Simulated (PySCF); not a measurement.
**wB97X/def2-TZVP (core potential) run of ZrO2 (SMILES [O]=[Zr]=[O])**

What is the vertical singlet–triplet gap of ZrO2 at wB97X/def2-TZVP (core potential)? 

The calculation is run with PySCF 2.14.0.

1 further run of the same task is left out (set aside as unsound or not needed). Runs told in other sessions of the task aren't counted.

## (1) Starting point

The species is ZrO2 (3 atoms), meant as a singlet with charge 0. As SMILES, `[O]=[Zr]=[O]`. Geometry: relaxed at PBE0-D4/def2-TZVP.

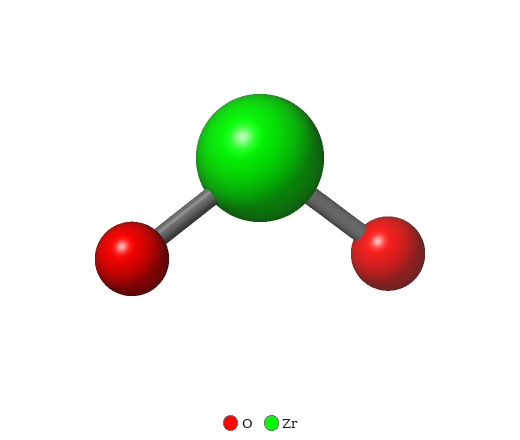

The structure, seen from a chosen angle (oxygen red, zirconium green).

## (2) A single-point energy at wB97X/def2-TZVP (core potential)

The input, calc.py:

```python
from pyscf import gto, dft

mol = gto.M(
    atom='''
O      1.236826     2.366882     0.733970
Zr     0.658570    -0.910281     0.664806
O     -1.895395    -1.456601    -1.398586
''',
    verbose=3,
    ecp={'Zr': 'def2-svp'},
    unit='bohr',
    max_memory=1860,
    basis='def2-tzvp',
)

mf = dft.RKS(mol, xc='wb97x')
mf.conv_tol = 1e-10
mf.grids.level = 5
mf.kernel()
if not mf.converged:
    mf = mf.newton().run(mf.mo_coeff, mf.mo_occ)

etot = mf.e_tot
print('E(%s) = %.9f' % ('WB97X', etot))
```

Launch:

```sh
OMP_NUM_THREADS=1 python calc.py
```

The program printed:

```text
converged SCF energy = -197.55693625529
E(WB97X) = -197.556936255
```

Wall time 19 s (1 thread of Arm Neoverse V2, shared host); peak memory 0.5 GiB.

## (3) The triplet

The input, input.py:

```python
from pyscf import gto, dft

mol = gto.M(
    atom=[
    ('O', (0.654500, 1.252500, 0.388400)),
    ('Zr', (0.348500, -0.481700, 0.351800)),
    ('O', (-1.003000, -0.770800, -0.740100)),
],
    max_memory=1860,
    basis='def2-tzvp',
    spin=2,
    verbose=4,
    ecp={'Zr': 'def2-svp'},
)

mf = dft.UKS(mol, xc='wb97x')
mf.conv_tol = 1e-10
mf.grids.level = 5
mf.kernel()
if not mf.converged:
    mf = mf.newton().run(mf.mo_coeff, mf.mo_occ)

energy = mf.e_tot
print('E = %.10f Eh' % energy)
```

Launch:

```sh
OMP_NUM_THREADS=1 python input.py
```

The program printed:

```text
PySCF version 2.14.0

[INPUT] num. atoms = 3
[INPUT] num. electrons = 28
[INPUT] charge = 0
[INPUT] spin (= nelec alpha-beta = 2S) = 2
[INPUT] symmetry False subgroup None
[INPUT] Mole.unit = angstrom
[INPUT] Symbol           X                Y                Z      unit          X                Y                Z       unit  Magmom
[INPUT]  1 O      0.654500000000   1.252500000000   0.388400000000 AA    1.236825748528   2.366881971018   0.733969626781 Bohr   0.0
[INPUT]  2 Zr     0.348500000000  -0.481700000000   0.351800000000 AA    0.658569554411  -0.910281074203   0.664805650622 Bohr   0.0
[INPUT]  3 O     -1.003000000000  -0.770800000000  -0.740100000000 AA   -1.895395302939  -1.456600896815  -1.398586304791 Bohr   0.0

nuclear repulsion = 69.5728277346519
number of shells = 36
number of NR pGTOs = 152
number of NR cGTOs = 102
basis = def2-tzvp
ecp = {'Zr': 'def2-svp'}

******** <class 'pyscf.dft.uks.UKS'> ********
method = UKS
initial guess = minao
damping factor = 0
level_shift factor = 0
DIIS = <class 'pyscf.scf.diis.CDIIS'>
diis_start_cycle = 1
diis_space = 8
diis_damp = 0
SCF conv_tol = 1e-10
SCF conv_tol_grad = None
SCF max_cycles = 50
direct_scf = True
direct_scf_tol = 1e-13
number electrons alpha = 15  beta = 13
XC library pyscf.dft.libxc version 7.0.0
    S. Lehtola, C. Steigemann, M. J.T. Oliveira, and M. A.L. Marques.,  SoftwareX 7, 1–5 (2018)
XC functionals = wb97x
radial grids:
    Treutler-Ahlrichs [JCP 102, 346 (1995); DOI:10.1063/1.469408] (M4) radial grids

becke partition: Becke, JCP 88, 2547 (1988); DOI:10.1063/1.454033
pruning grids: <function nwchem_prune>
grids dens level: 5
symmetrized grids: False
atomic radii adjust function: <function treutler_atomic_radii_adjust>
small_rho_cutoff = 0
Set gradient conv threshold to 1e-05
tot grids = 134368
init E= -191.757499082368
[... the frontier-level lines of each cycle are left out ...]


cycle= 1 E= -197.29555924733  delta_E= -5.54  |g|= 0.621  |ddm|= 3.08
cycle= 2 E= -197.320976372266  delta_E= -0.0254  |g|= 0.647  |ddm|= 0.927
cycle= 3 E= -197.453434120894  delta_E= -0.132  |g|= 0.161  |ddm|= 0.356
cycle= 4 E= -197.464986624162  delta_E= -0.0116  |g|= 0.0361  |ddm|= 0.148
cycle= 5 E= -197.466486956754  delta_E= -0.0015  |g|= 0.0133  |ddm|= 0.0648
cycle= 6 E= -197.467087230681  delta_E= -0.0006  |g|= 0.00785  |ddm|= 0.0424
cycle= 7 E= -197.467545978701  delta_E= -0.000459  |g|= 0.00493  |ddm|= 0.0497
cycle= 8 E= -197.467789755677  delta_E= -0.000244  |g|= 0.00325  |ddm|= 0.0426
cycle= 9 E= -197.467867083525  delta_E= -7.73e-05  |g|= 0.0034  |ddm|= 0.0226
cycle= 10 E= -197.467918060558  delta_E= -5.1e-05  |g|= 0.000887  |ddm|= 0.0259
cycle= 11 E= -197.467924773158  delta_E= -6.71e-06  |g|= 0.000317  |ddm|= 0.0106
cycle= 12 E= -197.467925304803  delta_E= -5.32e-07  |g|= 0.000144  |ddm|= 0.00213
cycle= 13 E= -197.467925414589  delta_E= -1.1e-07  |g|= 6.81e-05  |ddm|= 0.00124
cycle= 14 E= -197.467925429054  delta_E= -1.45e-08  |g|= 4.58e-05  |ddm|= 0.000186
cycle= 15 E= -197.46792543939  delta_E= -1.03e-08  |g|= 3.41e-05  |ddm|= 0.000304
cycle= 16 E= -197.46792544284  delta_E= -3.45e-09  |g|= 2.24e-05  |ddm|= 0.000103
cycle= 17 E= -197.467925445868  delta_E= -3.03e-09  |g|= 1.44e-05  |ddm|= 0.0001
cycle= 18 E= -197.467925447055  delta_E= -1.19e-09  |g|= 1.28e-05  |ddm|= 9.67e-05
cycle= 19 E= -197.467925447443  delta_E= -3.89e-10  |g|= 7.09e-06  |ddm|= 3.12e-05
cycle= 20 E= -197.467925447674  delta_E= -2.31e-10  |g|= 2.94e-06  |ddm|= 3.56e-05
cycle= 21 E= -197.467925447748  delta_E= -7.41e-11  |g|= 1.34e-06  |ddm|= 2.69e-05
Extra cycle  E= -197.467925447756  delta_E= -8.07e-12  |g|= 9.03e-07  |ddm|= 4.17e-06
converged SCF energy = -197.467925447756  <S^2> = 2.0397027  2S+1 = 3.0263527
E = -197.4679254478 Eh
```

Wall time 45 s (1 thread of Arm Neoverse V2, shared host); peak memory 0.52 GiB.

## (4) What came out

Level: wB97X/def2-TZVP (core potential).

| quantity | value |
| --- | --- |
| singlet: total energy | -197.55694 Eh |
| singlet: dipole moment | 8.37 D |
| singlet: HOMO energy | -9.11 eV |
| singlet: LUMO energy | -1.03 eV |
| singlet: HOMO–LUMO gap | 8.08 eV |
| triplet: total energy | -197.46793 Eh |
| triplet: dipole moment | 3.44 D |
| triplet: HOMO energy (highest over α and β) | -6.81 eV |
| triplet: LUMO energy (lowest over α and β) | -3.43 eV |
| triplet: ⟨S²⟩ | 2.040 |
| vertical energy of the triplet above the singlet | 2.422 eV |

What this shows: At this shape the triplet lies 2.42 eV (56 kcal/mol) above the singlet. Mulliken charges (singlet) run from -0.65 on O1 to +1.30 on Zr2; they depend strongly on the basis. Mulliken charges (triplet) run from -0.47 on O1 to +0.94 on Zr2; they depend strongly on the basis.
